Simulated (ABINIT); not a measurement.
C

The calculation's input:

```
# Pseudopotentials
pp_dirpath "./"
pseudos "C.GGA_PBE-JTH.xml"

# Structure
acell 3*1.0 Angstrom
rprim
     2.5221000000     0.0000000000     0.0000000000
    -1.2610500000     2.1842026709     0.0000000000
     0.0000000000     0.0000000000     4.1186000000
ntypat 1
znucl 6
natom 4
typat 1 1 1 1
xcart
     2.3830391297     1.3758482828     7.2965868908
    -0.0000000002     2.7516965659     3.4050738824
     2.3830391297     1.3758482828     4.3779521345
    -0.0000000002     2.7516965659     0.4864391261

# Plane-wave basis
ecut 19.0
pawecutdg 38.0
pawxcdev 0

# k points
kptopt 1
ngkpt 12 12 7
nshiftk 1
shiftk 0.0 0.0 0.0

# Exchange and correlation
ixc 11

# Bands and occupations
nband 12
occopt 3
tsmear 0.05 eV

# SCF cycle
nstep 100
tolvrs 1.0e-9

# Output
iomode 3
prtwf 0
prteig 0
prtebands 0
enunit 1
prtden 1
prtvha 1
prtvclmb 1
prtpot 1
```

Command:

```sh
abinit run.abi > log 2>&1
```

Below, planes, directions and counts refer to the conventional cell (a = 2.52 Å, b = 2.52 Å, c = 4.12 Å, α = 90.00°, β = 90.00°, γ = 120.00°).

Space group P6₃/mmc; computed pressure about 3 GPa in this cell.

Method: Kohn-Sham DFT of a periodic cell, PBE, JTH PAW PBE v2.0 in ABINIT 10.8.3.

What can the converged valence pseudo-density tell about the bonding?

C–C (1.54 Å): ρ is about 1.6 e/Å³ halfway.

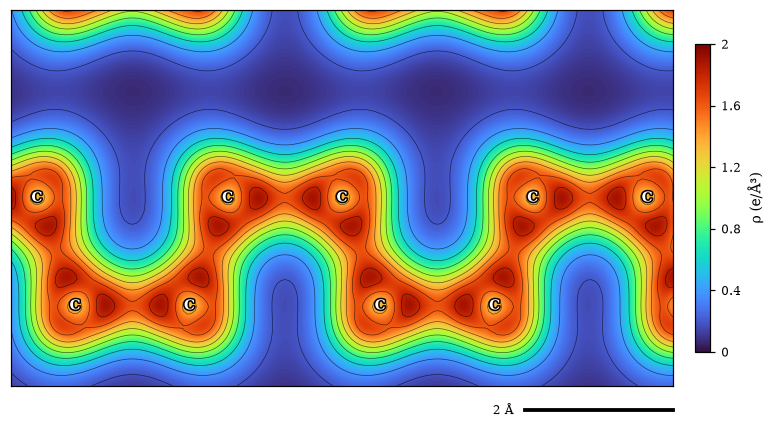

Computed valence pseudo-density on the (110) plane of the conventional cell. 

Core electrons are frozen (PAW), and the valence fields are smoothed inside the atomic spheres.

Timing: a run of the PBE single point behind this (4 atoms in its input) took 12 s of wall time on one thread of Arm Neoverse V2. The host was shared with other jobs.
